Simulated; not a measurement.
## Monolayer Fe3Se4: surface electronic structure

Wanted: the bands by layer, the work function or ionisation potential, and valence spectra of monolayer Fe3Se4.

Main program and level: unnamed code; DFT, LDA, plane-wave PAW, default files, scalar-relativistic.

## 1. The structure

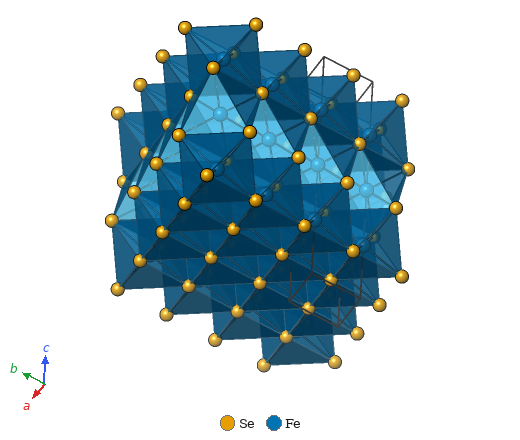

The cell as given, from a free direction (selenium orange, iron blue). 3×3×1 cells are drawn. Some periodic images of atoms are drawn too.

## 2. The crystal that the slab is cut from

The crystal itself, as given and without relaxation, is the reference for what the surface changes.

input.yaml reads:

```yaml
crystal:
  lattice:
    - [3.511447851, 0.0, 0.0]
    - [-1.7557239255, 3.041003043, 0.0]
    - [0.0, 0.0, 11.58449]
  atoms:
    - { symbol: Se, position: [0.3333333333, 0.6666666667, 0.864305] }
    - { symbol: Se, position: [0.6666666667, 0.3333333333, 0.135695] }
    - { symbol: Se, position: [0.6666666667, 0.3333333333, 0.63114] }
    - { symbol: Se, position: [0.3333333333, 0.6666666667, 0.36886] }
    - { symbol: Fe, position: [0.0, 0.0, 0.754255], spin: 3.0 }
    - { symbol: Fe, position: [0.0, 0.0, 0.5], spin: 3.0 }
    - { symbol: Fe, position: [0.0, 0.0, 0.245745], spin: 3.0 }
magnetization:
  spin_polarized: true
kpoints:
  mp_grid: { grid: [12, 12, 4] }
scf:
  occupations: { method: fermi_dirac, width: 0.05 }
  n_extra_bands: 12
hamiltonian:
  xc: lda
  pseudopotentials: { kind: paw }
output:
  forces: true
  stress: true
  dos:
    projected: true
    de: 0.05
    e_range: [-30, 12]
    nscf_kmesh: { grid: [18, 18, 6] }
```

Command:

```console
$ dft run input.yaml --threads 4 --pin off --max-ram 14336MiB --backend cpu --events-out ev --progress --plain --runs-dir out
```

Numbers of over 12 decimals in the logs are rounded to 6 here.

What it wrote:

```text
Warning: the band count 68 (scf.n_extra_bands) hosts the net moment |M| = 9.0000 μB (N_el = 112) but caps the reachable moment at 2·n_bands − N_el = 24.0000 μB, below the 73 bands that the automatic rule leaves for it — a moment growing past the seed, or the majority channel's smearing tail, pins there with fewer empty majority states than that count leaves; raise or omit scf.n_extra_bands unless the cap is intended
scf.n_extra_bands = 12 over 56 filled bands (N_el = 112.0): the run solves 68 bands
Engine: dft, x86_64-unknown-linux-gnu
Pseudopotentials: kind: paw
Pseudopotential: Se, paw, valence charge 16, recommended cutoff 420 eV (normal), Se.paw
Pseudopotential: Fe, paw, valence charge 16, recommended cutoff 420 eV (normal), Fe.paw
Functional definition: SPW92
  exchange = slater_x
  correlation = pw_c
Crystal: 7 atoms, lattice volume = 123.703 Å³
Basis set: ecut = 420 eV, 2385 PW (Γ)
Bands: 68, of which v1, the nominal top of the filled ones, is band 56 counted from 1 (55 counted from 0)
Symmetry: 12 space group operations
Space group: P-3m1 (ITA 164), of the structure as read, at distance tolerance 5.0e-5 Å
Magnetic group: BNS 164.85 (UNI 1315), of the structure as read, at distance tolerance 5.0e-5 Å
k-points: 69 of 576
Non-local potential: Se, projectors of the file, l = 0: 2, l = 1: 2, l = 2: 3, l = 3: 1
Non-local potential: Fe, projectors of the file, l = 0: 3, l = 1: 2, l = 2: 3, l = 3: 1
PAW form: soft (Blöchl's): semilocal exchange-correlation on the pseudo side does not see the compensation charge
PAW frozen core: Se, regenerated for the run's functional, and the local potential with it (the file was generated under x = pbe(κ = 0.804, μ = 0.219515), c = pbe(β = 0.066725))
PAW frozen core: Fe, regenerated for the run's functional, and the local potential with it (the file was generated under x = pbe(κ = 0.804, μ = 0.219515), c = pbe(β = 0.066725))
PAW one-centre angular grid: Se, 590 points (default); XC on 64 Gauss nodes
PAW one-centre angular grid: Fe, 590 points (default); XC on 64 Gauss nodes
Initial density: superposition of atomic densities (chi_scale 0.1, normalization cell, long waves kept (reshape's long-wave potential 0.71 eV rms))
Starting moments: Σ|m| = 9 μB on 3 of 7 sites
Initial wavefunctions: pseudopotential atomic-orbital guess
Functional: x = slater, c = lda
SCF iter   1: F=—  HF=-34790.971526 eV  |F-HF|=—  |Δ(HF+E_count)|=         —  Δρ=8.28e-2 (↑5.34e-2 ↓8.28e-2)  dr2=2.29e1  dr2_m=4.06e0  M=5.459 μB ∫|m|=5.977 μB  β_m=0.30  ethr=3.10e-3  ⟨swp⟩=6.0  Hψ=32371  notcnv=0  defer=3
Mixer restart at iter 1: flushing history
preconditioner: auto → Kerker (q_TF=auto, 2.683 Å⁻¹)  [metal: Δε(μ)=0.001 eV  Ē_g=7.627 eV  σ=0.050 eV  W_gap=0.01  n_scr=50 (ndim 8)  ℏωp=23.1 eV  f_vac=0.046  D(μ)=10.65/eV (n_scr^D=134)]
spin=Collinear: Kerker preconditioning applied to the charge; magnetization (m = ρ↑ − ρ↓) channel mixes plain (no charge-response kernel on spin).
SCF iter   2: F=—  HF=-34793.429703 eV  |F-HF|=—  |Δ(HF+E_count)|=    2.46e0  Δρ=5.98e-2 (↑4.64e-2 ↓5.98e-2)  dr2=1.27e1  dr2_m=2.66e0  M=5.289 μB ∫|m|=5.750 μB  β_m=0.65  ethr=3.10e-3  ⟨swp⟩=2.8  Hψ=14525  notcnv=0  defer=428
SCF iter   3: F=—  HF=-34794.930403 eV  |F-HF|=—  |Δ(HF+E_count)|=    1.50e0  Δρ=3.79e-2 (↑2.33e-2 ↓3.79e-2)  dr2=1.02e1  dr2_m=1.15e-1  M=4.712 μB ∫|m|=5.063 μB  β_m=0.55  ethr=3.10e-3  ⟨swp⟩=2.7  Hψ=19338  notcnv=0  defer=446
SCF iter   4: F=—  HF=-34793.539257 eV  |F-HF|=—  |Δ(HF+E_count)|=    1.39e0  Δρ=1.05e-2 (↑8.35e-3 ↓1.05e-2)  dr2=9.42e-1  dr2_m=2.47e-2  M=4.562 μB ∫|m|=4.803 μB  β_m=0.78  ethr=3.10e-3  ⟨swp⟩=3.0  Hψ=19764  notcnv=0  defer=460
SCF iter   5: F=—  HF=-34793.969454 eV  |F-HF|=—  |Δ(HF+E_count)|=   4.30e-1  Δρ=1.57e-2 (↑1.09e-2 ↓1.57e-2)  dr2=4.41e-1  dr2_m=1.28e-1  M=5.064 μB ∫|m|=5.259 μB  β_m=0.89  ethr=8.41e-4  ⟨swp⟩=2.2  Hψ=14038  notcnv=0  defer=451
SCF iter   6: F=—  HF=-34794.005146 eV  |F-HF|=—  |Δ(HF+E_count)|=   3.57e-2  Δρ=1.18e-2 (↑1.08e-2 ↓1.18e-2)  dr2=6.51e-1  dr2_m=1.14e-3  M=5.091 μB ∫|m|=5.325 μB  β_m=0.74  ethr=3.94e-4  ⟨swp⟩=3.0  Hψ=19178  notcnv=0  defer=451
SCF iter   7: F=—  HF=-34793.978376 eV  |F-HF|=—  |Δ(HF+E_count)|=   2.68e-2  Δρ=9.23e-3 (↑2.85e-3 ↓9.23e-3)  dr2=3.71e-1  dr2_m=2.06e-2  M=5.112 μB ∫|m|=5.347 μB  β_m=0.65  ethr=3.94e-4  ⟨swp⟩=3.0  Hψ=14899  notcnv=0  defer=429
SCF iter   8: F=—  HF=-34793.950257 eV  |F-HF|=—  |Δ(HF+E_count)|=   2.81e-2  Δρ=6.67e-3 (↑2.38e-3 ↓6.67e-3)  dr2=1.22e-1  dr2_m=1.22e-2  M=5.151 μB ∫|m|=5.374 μB  β_m=0.70  ethr=3.31e-4  ⟨swp⟩=2.0  Hψ=10326  notcnv=0  defer=429
SCF iter   9: F=—  HF=-34793.948629 eV  |F-HF|=—  |Δ(HF+E_count)|=   1.63e-3  Δρ=2.94e-3 (↑1.33e-3 ↓2.94e-3)  dr2=3.18e-2  dr2_m=2.13e-3  M=5.158 μB ∫|m|=5.374 μB  β_m=0.85  ethr=1.09e-4  ⟨swp⟩=2.0  Hψ=10593  notcnv=0  defer=429
SCF iter  10: F=—  HF=-34793.950242 eV  |F-HF|=—  |Δ(HF+E_count)|=   1.61e-3  Δρ=5.60e-4 (↑5.60e-4 ↓3.86e-4)  dr2=1.92e-3  dr2_m=1.91e-5  M=5.150 μB ∫|m|=5.363 μB  β_m=0.80  ethr=2.84e-5  ⟨swp⟩=2.0  Hψ=11919  notcnv=0  defer=429
SCF iter  11: F=—  HF=-34793.950144 eV  |F-HF|=—  |Δ(HF+E_count)|=   9.75e-5  Δρ=3.34e-4 (↑1.33e-4 ↓3.34e-4)  dr2=1.47e-4  dr2_m=4.11e-5  M=5.148 μB ∫|m|=5.361 μB  β_m=0.78  ethr=1.72e-6  ⟨swp⟩=2.0  Hψ=14728  notcnv=0  defer=429
SCF iter  12: F=—  HF=-34793.950173 eV  |F-HF|=—  |Δ(HF+E_count)|=   2.91e-5  Δρ=2.49e-4 (↑6.80e-5 ↓2.49e-4)  dr2=8.39e-5  dr2_m=2.09e-5  M=5.147 μB ∫|m|=5.359 μB  β_m=0.88  ethr=1.31e-7  ⟨swp⟩=2.0  Hψ=15473  notcnv=0  defer=429
SCF iter  13: F=—  HF=-34793.950184 eV  |F-HF|=—  |Δ(HF+E_count)|=   1.08e-5  Δρ=9.55e-5 (↑5.13e-5 ↓9.55e-5)  dr2=2.68e-5  dr2_m=1.19e-6  M=5.148 μB ∫|m|=5.359 μB  β_m=0.94  ethr=7.49e-8  ⟨swp⟩=2.0  Hψ=16034  notcnv=0  defer=429
SCF iter  14: F=—  HF=-34793.950183 eV  |F-HF|=—  |Δ(HF+E_count)|=   6.48e-7  Δρ=6.19e-5 (↑3.14e-5 ↓6.19e-5)  dr2=6.26e-6  dr2_m=1.57e-6  M=5.147 μB ∫|m|=5.358 μB  β_m=0.97  ethr=2.39e-8  ⟨swp⟩=2.5  Hψ=17883  notcnv=0  defer=429
SCF iter  15: F=—  HF=-34793.950185 eV  |F-HF|=—  |Δ(HF+E_count)|=   1.27e-6  Δρ=2.29e-5 (↑2.29e-5 ↓2.20e-5)  dr2=2.65e-6  dr2_m=1.18e-7  M=5.147 μB ∫|m|=5.358 μB  β_m=0.83  ethr=5.59e-9  ⟨swp⟩=2.0  Hψ=13925  notcnv=0  defer=429
SCF iter  16: F=—  HF=-34793.950184 eV  |F-HF|=—  |Δ(HF+E_count)|=   4.38e-7  Δρ=1.79e-5 (↑7.62e-6 ↓1.79e-5)  dr2=8.04e-7  dr2_m=3.88e-8  M=5.147 μB ∫|m|=5.358 μB  β_m=0.87  ethr=2.37e-9  ⟨swp⟩=2.0  Hψ=16350  notcnv=0  defer=429
SCF iter  17: F=—  HF=-34793.950184 eV  |F-HF|=—  |Δ(HF+E_count)|=   7.41e-8  Δρ=7.64e-6 (↑6.05e-6 ↓7.64e-6)  dr2=2.41e-7  dr2_m=1.23e-9  M=5.147 μB ∫|m|=5.358 μB  β_m=0.74  ethr=7.18e-10  ⟨swp⟩=2.0  Hψ=12784  notcnv=0  defer=429
SCF iter  18: F=—  HF=-34793.950184 eV  |F-HF|=—  |Δ(HF+E_count)|=   1.46e-8  Δρ=1.61e-6 (↑1.61e-6 ↓1.49e-6)  dr2=1.21e-8  dr2_m=3.62e-10  M=5.147 μB ∫|m|=5.358 μB  β_m=0.68  ethr=2.15e-10  ⟨swp⟩=2.1  Hψ=12283  notcnv=0  defer=429
SCF iter  19: F=-34793.950184 eV  HF=-34793.950184 eV  |F-HF|=3.69e-9  |Δ(HF+E_count)|=   1.28e-9  Δρ=1.08e-6 (↑7.97e-7 ↓1.08e-6)  dr2=5.17e-9  dr2_m=1.00e-10  M=5.147 μB ∫|m|=5.358 μB  ethr=1.08e-11  ⟨swp⟩=8.1  Hψ=34383  notcnv=0
SCF 1 converged in 19 iterations: F = -34793.950184 eV  dr2 = 5.17e-9
  greatest PAW one-centre occupation: 1.005 electrons in one spin orbital (limit 2), on the Fe atom at site 5 (counted from 0), in its partial waves of l = 1
NSCF: frozen V_eff on 202 k-points
SCF converged after 19 iterations
Magnetization: 5.1472 μB (58.5736 up, 53.4264 down)
Absolute magnetization: 5.3499 μB (∫|ρ↑−ρ↓|, with the PAW one-centre terms)
Spin contamination: 0.1316 ħ² per cell (⟨S²⟩ above its minimum at these occupations)
Per-site moments (μB) at R_I (Å): [(-0.015134, 0.987883), (-0.015134, 0.987883), (0.045892, 1.022485), (0.045892, 1.022485), (1.194019, 0.987883), (2.518072, 1.045020), (1.194019, 0.987883)]
Free energy (F): -34793.950184 eV
Harris-Foulkes:  -34793.950184 eV  (|F-HF|=3.69e-9)
Internal energy: -34793.883770 eV  (E = F + TS)
E sigma→0 (E₀):  -34793.916977 eV
Entropy (-TS):   -0.066414 eV (-9.488 meV/atom)
Fermi energy:    12.007694 eV
--- Per-component energies (eV) ---
  E_band       = -2279.185640
  E_kinetic    = 1529.851184
  E_local      = -19122.338055  (includes V_loc(G=0)·N_el)
  E_nonlocal   = -1674.874819
  E_hartree    = 8944.649285
  E_xc         = -763.736544
  E_vxc        = -846.201434  (∫ρ·V_xc dr)
  E_paw        = -11232.519973  (= ΣΔE_a)
  E_vpaw       = -54.914498  (= ΣTr[D̂ρ^β])
  E_aug_tail   = 0.000050  (compensation charges beyond the density's cutoff)
  E_ewald      = -12484.988955
  E_core_change = 10.074056  (= ΣΔE_core)
  E_smearing   = -0.066414  (= −TS)
  E_closure    = 0.000000  (closes the sum)
  Σ components = -34793.950184   (vs F -34793.950184, Δ=0.00e0)
--- Forces (eV/Å), atoms counted from 1 ---
  atom   1  Se    -0.00000000     0.00000000    -0.64851612
  atom   2  Se    -0.00000000    -0.00000000     0.64851612
  atom   3  Se     0.00000000     0.00000000    -0.04021725
  atom   4  Se     0.00000000    -0.00000000     0.04021725
  atom   5  Fe     0.00000000    -0.00000000     0.08591586
  atom   6  Fe     0.00000000     0.00000000     0.00000000
  atom   7  Fe    -0.00000000     0.00000000    -0.08591586
  max |Σ_I F_I| component: 1.73e-18 eV/Å
--- Stress (GPa, compression-positive) ---
       -8.984604       0.000000       0.000000
        0.000000      -8.984604      -0.000000
        0.000000      -0.000000      -9.957675
  P = ⅓ Tr σ = -9.3090 GPa (-93.090 kbar)
--- Band table (eV; the first three rows and the last of 138) ---
  k-point 0 ↑: bands = [... 52 lower, 10.7323, 11.0572, 11.4528, 11.4528, 11.9607, 12.3661, 12.3661, 13.9585, ... 8 higher]
  k-point 1 ↑: bands = [... 52 lower, 10.7268, 10.9441, 11.4367, 11.4367, 11.7834, 12.3951, 12.3951, 13.8792, ... 8 higher]
  k-point 2 ↑: bands = [... 52 lower, 10.5294, 10.7596, 11.4213, 11.4213, 11.6332, 12.4239, 12.4239, 13.8277, ... 8 higher]
  k-point 68 ↓: bands = [... 52 lower, 11.8701, 11.8701, 12.2172, 12.3554, 12.3554, 12.5787, 12.5787, 13.4023, ... 8 higher]
```

Wall time 65 s (4 threads of Intel Xeon at 2.70GHz, shared host); peak memory 1.6 GiB; 4.1 min of CPU time.

This step gave:

- free energy: -34793.9502 eV
- energy at zero smearing: -34793.9170 eV
- smearing term TS: 0.06641 eV
- Fermi energy: 12.01 eV
- magnetization: 5.147 μB
- absolute magnetization: 5.350 μB
- site moments: -0.01513, -0.01513, 0.04589, 0.04589, 1.194, 2.518, 1.194 μB
- symmetry operations: 12
- pressure: -9.309 GPa
- zero of energy: Fermi level
- share of occupied states in no projected shell: 0.0121 of the occupied states in the window
- DOS at the Fermi level: 6.209 states/eV/cell

The spectra weight each projected shell by its atomic cross section (Dirac–Hartree–Slater) and angular factor, for unpolarised light with the analyser at 54.7° from the beam. Broadening, on top of any smearing of the DOS itself: a Gaussian of 0.15 eV and a Lorentzian of 0.05 eV plus 0.05 times the binding energy (full widths), Fermi edge at 77 K. Curves are cut 10 eV under the photon energy, above any shell that the free atom's threshold puts out of reach, or at the lower edge of the window: 11.2 eV at 21.2 eV, 17.1 eV at 100 eV, 17.1 eV at 400 eV, 17.1 eV at 1486.7 eV and 17.1 eV at 9251.7 eV. Dipole terms alone, which is rough above 3 keV; no background, satellites or final-state effects.

Share of each shell in the spectrum's area (%), by photon energy:

```tsv
shell	21.2 eV	100 eV	400 eV	1486.7 eV	9251.7 eV
Se 4s	0.0	2.8	8.5	27.8	64.2
Se 4p	65.3	2.7	15.5	41.8	30.6
Fe 4s	0.1	0.3	0.7	1.9	3.3
Fe 3d	34.5	94.2	75.2	28.4	1.8
```

This run is spin-polarised, with a net moment of 5.15 μB a cell. At the Fermi level the DOS is 6.21 states/eV a cell, and on the broadened curves Fe 3d holds 81 % of the total there.

(Part 1 of 4 ends here.)

[Logs are printed without paths, hosts, clocks, repeated set-up lines and the standing remarks that a program may print on its own settings, such as how far it seeks lower states.]

[Hosts, paths, dates, database ids (printed as entryN), source tags and the programs' standing remarks are cut or masked in the printed files.]

[Maps of the electrostatic potential energy from the program leave out the sawtooth potential of an applied field or a dipole correction, so their vacuum need not be flat; work functions include it.]
